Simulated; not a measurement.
**Geometry relaxation of KCl (part 1 of 2)**

System: KCl (Pm-3m, 2 atoms in the cell).
Method: DFT PBEsol, scalar-relativistic, plane waves, PAW, no spin polarisation.

The structure derives from an entry of the Crystallography Open Database.

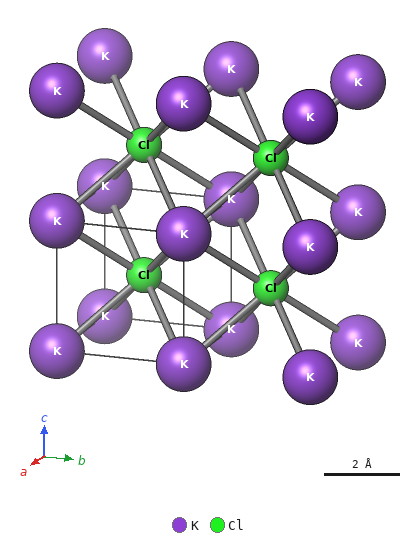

Figure 1. The input geometry (ball-and-stick view of the cell of the calculation, repeated 1 × 2 × 2, seen slightly off an axis). Near neighbours in the crystal (not all of them lie inside the picture): K has 8 Cl at 3.15 Å; Cl has 8 K at 3.15 Å.

Input:
```yaml
crystal:
  lattice:
    - [3.634, 0.0, 0.0]
    - [0.0, 3.634, 0.0]
    - [0.0, 0.0, 3.634]
  atoms:
    - { symbol: K, position: [0.0, 0.0, 0.0] }
    - { symbol: Cl, position: [0.5, 0.5, 0.5] }
basis:
  ecutwfc: 420
kpoints:
  mp_grid: { grid: [6, 6, 6] }
hamiltonian:
  xc: pbesol
scf:
  occupations: { method: gaussian, width: 0.1 }
output:
  forces: true
  stress: true
  eigenvalues: true
relax:
  adjacent_minimum: "off"
  f_tol: 0.05
  max_steps: 60
  cell: { stress_tol: 0.396, p_target: 39.6 }
```

Command:
```bash
dft run input.yaml --threads 1 --pin off --max-ram 2560MiB --backend cpu --events-out ev --progress --plain --runs-dir out
```

What the program printed:
```
Engine: dft, x86_64-unknown-linux-gnu
Pseudopotentials: kind: paw
Pseudopotential: K, paw, valence charge 9, recommended cutoff 420 eV (normal), K.paw
Pseudopotential: Cl, paw, valence charge 7, recommended cutoff 420 eV (normal), Cl.paw
Functional definition: PBEsol
  exchange = pbesol_x
  correlation = pbesol_c
Crystal: 2 atoms, lattice volume = 47.990 Å³
Basis set: ecut = 420 eV, 925 PW (Γ), exchange–correlation on 50×50×50 points (8 copies of the dense FFT grid, shifted against one another)
Bands: 12, of which v1, the nominal top of the filled ones, is band 8 counted from 1 (7 counted from 0)
Symmetry: 48 space group operations
Space group: Pm-3m (ITA 221), of the structure as read, at distance tolerance 3.6e-5 Å
k-points: 20 of 216
Non-local potential: K, projectors of the file, l = 0: 3, l = 1: 2, l = 2: 2
Non-local potential: Cl, projectors of the file, l = 0: 2, l = 1: 2, l = 2: 2
PAW form: soft (Blöchl's): semilocal exchange-correlation on the pseudo side does not see the compensation charge
PAW frozen core: K, regenerated for the run's functional, and the local potential with it (the file was generated under x = pbe(κ = 0.804, μ = 0.2195149727645171), c = pbe(β = 0.06672455060314922))
PAW frozen core: Cl, regenerated for the run's functional, and the local potential with it (the file was generated under x = pbe(κ = 0.804, μ = 0.2195149727645171), c = pbe(β = 0.06672455060314922))
PAW one-centre angular grid: K, 110 points (default); XC on 64 Gauss nodes
PAW one-centre angular grid: Cl, 110 points (default); XC on 64 Gauss nodes
Initial density: superposition of atomic densities (neutral atoms: chi_scale 0, normalization atom), corrected by the library's trained network
Initial wavefunctions: pseudopotential atomic-orbital guess
Functional: x = pbesol(κ = 0.804, μ = 0.12345679012345678), c = pbesol(β = 0.046)
SCF iter   1: F=—  HF=-2580.609706 eV  |F-HF|=—  |Δ(HF+E_count)|=         —  Δρ=4.17e-3  dr2=1.15e-2  ethr=1.77e-3  ⟨swp⟩=5.3  Hψ=1469  notcnv=0
preconditioner: auto → none  [insulator: Δε(μ)=5.291 eV  Ē_g=15.441 eV  σ=0.100 eV  W_gap=1.00  n_scr=6 (ndim 8)  ℏωp=20.1 eV  f_vac=0.000  D(μ)=0.00/eV (n_scr^D=0)  ε∞_Penn≈2.7]
SCF iter   2: F=—  HF=-2580.605184 eV  |F-HF|=—  |Δ(HF+E_count)|=   4.52e-3  Δρ=1.30e-3  dr2=4.90e-4  ethr=7.18e-5  ⟨swp⟩=2.3  Hψ=500  notcnv=0
SCF iter   3: F=—  HF=-2580.605125 eV  |F-HF|=—  |Δ(HF+E_count)|=   5.88e-5  Δρ=4.85e-4  dr2=5.56e-5  ethr=3.06e-6  ⟨swp⟩=2.0  Hψ=303  notcnv=0
SCF iter   4: F=—  HF=-2580.605140 eV  |F-HF|=—  |Δ(HF+E_count)|=   1.42e-5  Δρ=8.59e-5  dr2=1.80e-6  ethr=3.47e-7  ⟨swp⟩=1.0  Hψ=240  notcnv=0
iter 5 did not close the SCF: its close was put off for the readings that it lacked (scf_convergence_deferred on its scf_iter line)
SCF iter   5: F=-2580.605140 eV  HF=-2580.605140 eV  |F-HF|=1.82e-8  |Δ(HF+E_count)|=   8.34e-7  Δρ=8.25e-6  dr2=1.87e-8  ethr=1.13e-8  ⟨swp⟩=2.6  Hψ=410  notcnv=0
SCF iter   6: F=-2580.605140 eV  HF=-2580.605140 eV  |F-HF|=1.36e-9  |Δ(HF+E_count)|=   2.48e-8  Δρ=1.94e-6  dr2=1.88e-9  ethr=1.17e-10  ⟨swp⟩=2.0  Hψ=859  notcnv=0
SCF 1 converged in 6 iterations: F = -2580.605140 eV  dr2 = 1.88e-9
  greatest PAW one-centre occupation: 0.987 electrons in one spin orbital (limit 2), on the K atom at site 0 (counted from 0), in its partial waves of l = 0
relax step   1: F+E_penalty+E_count = -2580.60514044 eV  Δ(F+E_penalty+E_count) = +0.000e0 eV  max|allowed force component| = 4.848e-30 eV/Å  Δτ_max = 0.0000 Å  P = +2.287 GPa  Ω = 47.990 Å³  (6 SCF iters, dr2 threshold 1.00e-7 eV, accepted)
Crystal: 2 atoms, lattice volume = 41.308 Å³
Basis set: ecut = 420 eV, 799 PW (Γ), exchange–correlation on 50×50×50 points (8 copies of the dense FFT grid, shifted against one another)
Initial density: handed on by an earlier stage of this run
Initial wavefunctions: those handed on with the density
iter 1 solved again at ethr=6.26e-5 eV; its pass at ethr=3.10e-3 eV (dr2=1.00e-2 eV) is discarded
SCF iter   1: F=—  HF=-2580.389239 eV  |F-HF|=—  |Δ(HF+E_count)|=         —  Δρ=3.43e-3  dr2=1.00e-2  ethr=6.26e-5  ⟨swp⟩=1.0  Hψ=1751  notcnv=0
preconditioner: auto → none  [insulator: Δε(μ)=5.729 eV  Ē_g=15.830 eV  σ=0.100 eV  W_gap=1.00  n_scr=6 (ndim 8)  ℏωp=21.6 eV  f_vac=0.001  D(μ)=0.00/eV (n_scr^D=0)  ε∞_Penn≈2.9]
SCF iter   2: F=—  HF=-2580.384966 eV  |F-HF|=—  |Δ(HF+E_count)|=   4.27e-3  Δρ=1.72e-3  dr2=7.93e-4  ethr=6.26e-5  ⟨swp⟩=2.1  Hψ=442  notcnv=0
SCF iter   3: F=—  HF=-2580.384809 eV  |F-HF|=—  |Δ(HF+E_count)|=   1.57e-4  Δρ=6.64e-4  dr2=1.16e-4  ethr=4.96e-6  ⟨swp⟩=2.5  Hψ=346  notcnv=0
SCF iter   4: F=—  HF=-2580.384811 eV  |F-HF|=—  |Δ(HF+E_count)|=   2.54e-6  Δρ=8.30e-5  dr2=1.84e-6  ethr=7.24e-7  ⟨swp⟩=2.9  Hψ=421  notcnv=0
SCF iter   5: F=-2580.384813 eV  HF=-2580.384813 eV  |F-HF|=1.70e-7  |Δ(HF+E_count)|=   1.44e-6  Δρ=2.23e-5  dr2=8.53e-8  ethr=1.25e-9  ⟨swp⟩=6.0  Hψ=1301  notcnv=0
SCF 2 converged in 5 iterations: F = -2580.384813 eV  dr2 = 8.53e-8
relax step   2: F+E_penalty+E_count = -2580.38481297 eV  Δ(F+E_penalty+E_count) = +2.203e-1 eV  max|allowed force component| = 2.252e-30 eV/Å  Δτ_max = 0.0000 Å  P = +9.173 GPa  Ω = 41.308 Å³  energy of the carried Pulay correction = +5.915e-5 eV  (5 SCF iters, dr2 threshold 2.00e-7 eV, accepted)
Crystal: 2 atoms, lattice volume = 35.277 Å³
Basis set: ecut = 420 eV, 739 PW (Γ), exchange–correlation on 50×50×50 points (8 copies of the dense FFT grid, shifted against one another)
iter 1 solved again at ethr=4.13e-5 eV; its pass at ethr=3.10e-3 eV (dr2=6.61e-3 eV) is discarded
SCF iter   1: F=—  HF=-2579.821850 eV  |F-HF|=—  |Δ(HF+E_count)|=         —  Δρ=3.58e-3  dr2=6.55e-3  ethr=4.13e-5  ⟨swp⟩=1.0  Hψ=1743  notcnv=0
preconditioner: auto → none  [insulator: Δε(μ)=5.261 eV  Ē_g=16.237 eV  σ=0.100 eV  W_gap=1.00  n_scr=6 (ndim 8)  ℏωp=23.4 eV  f_vac=0.001  D(μ)=0.00/eV (n_scr^D=0)  ε∞_Penn≈3.1]
SCF iter   2: F=—  HF=-2579.819267 eV  |F-HF|=—  |Δ(HF+E_count)|=   2.58e-3  Δρ=1.58e-3  dr2=5.83e-4  ethr=4.09e-5  ⟨swp⟩=2.0  Hψ=449  notcnv=0
SCF iter   3: F=—  HF=-2579.819217 eV  |F-HF|=—  |Δ(HF+E_count)|=   4.99e-5  Δρ=4.81e-4  dr2=5.07e-5  ethr=3.64e-6  ⟨swp⟩=2.1  Hψ=332  notcnv=0
SCF iter   4: F=—  HF=-2579.819235 eV  |F-HF|=—  |Δ(HF+E_count)|=   1.83e-5  Δρ=1.16e-4  dr2=2.51e-6  ethr=3.17e-7  ⟨swp⟩=2.9  Hψ=409  notcnv=0
SCF iter   5: F=-2579.819238 eV  HF=-2579.819237 eV  |F-HF|=1.23e-7  |Δ(HF+E_count)|=   2.10e-6  Δρ=2.40e-5  dr2=7.80e-8  ethr=1.25e-9  ⟨swp⟩=5.7  Hψ=1223  notcnv=0
SCF 3 converged in 5 iterations: F = -2579.819238 eV  dr2 = 7.80e-8
relax step   3: F+E_penalty+E_count = -2579.81923762 eV  Δ(F+E_penalty+E_count) = +5.656e-1 eV  max|allowed force component| = 5.193e-30 eV/Å  Δτ_max = 0.0000 Å  P = +22.550 GPa  Ω = 35.277 Å³  energy of the carried Pulay correction = +1.207e-4 eV  (5 SCF iters, dr2 threshold 2.00e-7 eV, accepted)
Crystal: 2 atoms, lattice volume = 29.773 Å³
Basis set: ecut = 420 eV, 587 PW (Γ), exchange–correlation on 50×50×50 points (8 copies of the dense FFT grid, shifted against one another)
iter 1 solved again at ethr=5.36e-5 eV; its pass at ethr=3.10e-3 eV (dr2=8.57e-3 eV) is discarded
SCF iter   1: F=—  HF=-2578.657855 eV  |F-HF|=—  |Δ(HF+E_count)|=         —  Δρ=5.35e-3  dr2=8.43e-3  ethr=5.36e-5  ⟨swp⟩=1.0  Hψ=1768  notcnv=0
preconditioner: auto → none  [insulator: Δε(μ)=4.553 eV  Ē_g=16.686 eV  σ=0.100 eV  W_gap=1.00  n_scr=6 (ndim 8)  ℏωp=25.5 eV  f_vac=0.001  D(μ)=0.00/eV (n_scr^D=0)  ε∞_Penn≈3.3]
SCF iter   2: F=—  HF=-2578.655044 eV  |F-HF|=—  |Δ(HF+E_count)|=   2.81e-3  Δρ=1.73e-3  dr2=6.52e-4  ethr=5.27e-5  ⟨swp⟩=2.1  Hψ=432  notcnv=0
SCF iter   3: F=—  HF=-2578.655061 eV  |F-HF|=—  |Δ(HF+E_count)|=   1.64e-5  Δρ=4.53e-4  dr2=2.71e-5  ethr=4.07e-6  ⟨swp⟩=2.6  Hψ=411  notcnv=0
SCF iter   4: F=—  HF=-2578.655084 eV  |F-HF|=—  |Δ(HF+E_count)|=   2.30e-5  Δρ=7.01e-5  dr2=1.63e-6  ethr=1.70e-7  ⟨swp⟩=2.0  Hψ=388  notcnv=0
SCF iter   5: F=-2578.655083 eV  HF=-2578.655083 eV  |F-HF|=3.15e-8  |Δ(HF+E_count)|=   2.73e-7  Δρ=2.24e-5  dr2=5.90e-8  ethr=1.25e-9  ⟨swp⟩=5.9  Hψ=1220  notcnv=0
SCF 4 converged in 5 iterations: F = -2578.655083 eV  dr2 = 5.90e-8
relax step   4: F+E_penalty+E_count = -2578.65508340 eV  Δ(F+E_penalty+E_count) = +1.164e0 eV  max|allowed force component| = 9.861e-31 eV/Å  Δτ_max = 0.0000 Å  P = +48.452 GPa  Ω = 29.773 Å³  energy of the carried Pulay correction = +1.852e-4 eV  (5 SCF iters, dr2 threshold 2.00e-7 eV, accepted)
Crystal: 2 atoms, lattice volume = 31.450 Å³
Basis set: ecut = 420 eV, 619 PW (Γ), exchange–correlation on 50×50×50 points (8 copies of the dense FFT grid, shifted against one another)
iter 1 solved again at ethr=8.62e-6 eV; its pass at ethr=3.10e-3 eV (dr2=1.38e-3 eV) is discarded
SCF iter   1: F=—  HF=-2579.107792 eV  |F-HF|=—  |Δ(HF+E_count)|=         —  Δρ=2.02e-3  dr2=1.29e-3  ethr=8.62e-6  ⟨swp⟩=1.1  Hψ=1686  notcnv=0
preconditioner: auto → none  [insulator: Δε(μ)=4.824 eV  Ē_g=16.519 eV  σ=0.100 eV  W_gap=1.00  n_scr=6 (ndim 8)  ℏωp=24.8 eV  f_vac=0.001  D(μ)=0.00/eV (n_scr^D=0)  ε∞_Penn≈3.2]
SCF iter   2: F=—  HF=-2579.107399 eV  |F-HF|=—  |Δ(HF+E_count)|=   3.93e-4  Δρ=5.88e-4  dr2=8.81e-5  ethr=8.07e-6  ⟨swp⟩=2.4  Hψ=383  notcnv=0
SCF iter   3: F=—  HF=-2579.107406 eV  |F-HF|=—  |Δ(HF+E_count)|=   7.12e-6  Δρ=1.86e-4  dr2=5.00e-6  ethr=5.51e-7  ⟨swp⟩=2.9  Hψ=450  notcnv=0
SCF iter   4: F=—  HF=-2579.107410 eV  |F-HF|=—  |Δ(HF+E_count)|=   4.12e-6  Δρ=4.14e-5  dr2=6.19e-7  ethr=3.12e-8  ⟨swp⟩=2.0  Hψ=400  notcnv=0
SCF iter   5: F=-2579.107410 eV  HF=-2579.107410 eV  |F-HF|=8.23e-9  |Δ(HF+E_count)|=   1.44e-7  Δρ=8.84e-6  dr2=9.10e-9  ethr=1.25e-9  ⟨swp⟩=5.1  Hψ=1178  notcnv=0
SCF 5 converged in 5 iterations: F = -2579.107410 eV  dr2 = 9.10e-9
relax step   5: F+E_penalty+E_count = -2579.10740969 eV  Δ(F+E_penalty+E_count) = -4.523e-1 eV  max|allowed force component| = 9.532e-31 eV/Å  Δτ_max = 0.0000 Å  P = +38.404 GPa  Ω = 31.450 Å³  energy of the carried Pulay correction = +1.647e-4 eV  (5 SCF iters, dr2 threshold 2.00e-7 eV, accepted)
Crystal: 2 atoms, lattice volume = 31.231 Å³
iter 1 solved again at ethr=1.36e-7 eV; its pass at ethr=3.10e-3 eV (dr2=2.17e-5 eV) is discarded
SCF iter   1: F=—  HF=-2579.054086 eV  |F-HF|=—  |Δ(HF+E_count)|=         —  Δρ=2.41e-4  dr2=1.80e-5  ethr=1.36e-7  ⟨swp⟩=2.0  Hψ=1656  notcnv=0
preconditioner: auto → none  [insulator: Δε(μ)=4.797 eV  Ē_g=16.546 eV  σ=0.100 eV  W_gap=1.00  n_scr=6 (ndim 8)  ℏωp=24.9 eV  f_vac=0.001  D(μ)=0.00/eV (n_scr^D=0)  ε∞_Penn≈3.3]
SCF iter   2: F=—  HF=-2579.054077 eV  |F-HF|=—  |Δ(HF+E_count)|=   8.32e-6  Δρ=7.36e-5  dr2=1.30e-6  ethr=1.12e-7  ⟨swp⟩=3.0  Hψ=455  notcnv=0
SCF iter   3: F=-2579.054078 eV  HF=-2579.054077 eV  |F-HF|=4.02e-8  |Δ(HF+E_count)|=   1.88e-8  Δρ=2.05e-5  dr2=5.90e-8  ethr=1.25e-9  ⟨swp⟩=5.1  Hψ=1211  notcnv=0
SCF 6 converged in 3 iterations: F = -2579.054078 eV  dr2 = 5.90e-8
relax step   6: F+E_penalty+E_count = -2579.05407753 eV  Δ(F+E_penalty+E_count) = +5.333e-2 eV  max|allowed force component| = 4.109e-31 eV/Å  Δτ_max = 0.0000 Å  P = +39.587 GPa  Ω = 31.231 Å³  energy of the carried Pulay correction = +1.673e-4 eV  (3 SCF iters, dr2 threshold 2.00e-7 eV, accepted)
Basis set: ecut = 420 eV, 619 PW (Γ), exchange–correlation on 48×48×48 points (8 copies of the dense FFT grid, shifted against one another)
Initial wavefunctions: pseudopotential atomic-orbital guess (no wavefunctions were taken with the density)
iter 1 solved again at ethr=6.19e-7 eV; its pass at ethr=3.10e-3 eV (dr2=9.90e-5 eV) is discarded
SCF iter   1: F=—  HF=-2579.053768 eV  |F-HF|=—  |Δ(HF+E_count)|=         —  Δρ=1.56e-4  dr2=7.46e-7  ethr=6.19e-7  ⟨swp⟩=2.3  Hψ=2142  notcnv=0
preconditioner: auto → none  [insulator: Δε(μ)=4.797 eV  Ē_g=16.546 eV  σ=0.100 eV  W_gap=1.00  n_scr=6 (ndim 8)  ℏωp=24.9 eV  f_vac=0.000  D(μ)=0.00/eV (n_scr^D=0)  ε∞_Penn≈3.3]
SCF iter   2: F=—  HF=-2579.053773 eV  |F-HF|=—  |Δ(HF+E_count)|=   5.10e-6  Δρ=7.84e-5  dr2=1.84e-7  ethr=4.66e-9  ⟨swp⟩=2.2  Hψ=334  notcnv=0
SCF iter   3: F=—  HF=-2579.053774 eV  |F-HF|=—  |Δ(HF+E_count)|=   7.01e-7  Δρ=4.70e-6  dr2=8.71e-9  ethr=1.15e-9  ⟨swp⟩=2.0  Hψ=372  notcnv=0
SCF iter   4: F=-2579.053774 eV  HF=-2579.053774 eV  |F-HF|=5.18e-11  |Δ(HF+E_count)|=   3.05e-9  Δρ=1.22e-6  dr2=2.00e-10  ethr=7.84e-12  ⟨swp⟩=4.7  Hψ=833  notcnv=0
SCF 7 converged in 4 iterations: F = -2579.053774 eV  dr2 = 2.00e-10
relax step   7: F+E_penalty+E_count = -2579.05377415 eV  Δ(F+E_penalty+E_count) = +3.034e-4 eV  max|allowed force component| = 6.245e-31 eV/Å  Δτ_max = 0.0000 Å  P = +39.588 GPa  Ω = 31.231 Å³  stress off target by 1.18e-2 GPa  SCF on the basis re-selected at this cell (its energy is not comparable with the rows above)  (4 SCF iters)
```

The PBEsol cell relaxation behind this (2 atoms in its input) took 2.2 s (wall time) on one thread of AMD EPYC 9B45 (Zen 5), with a peak memory of 0.35 GiB. The host was shared, so the time is rough. The program was a development build.
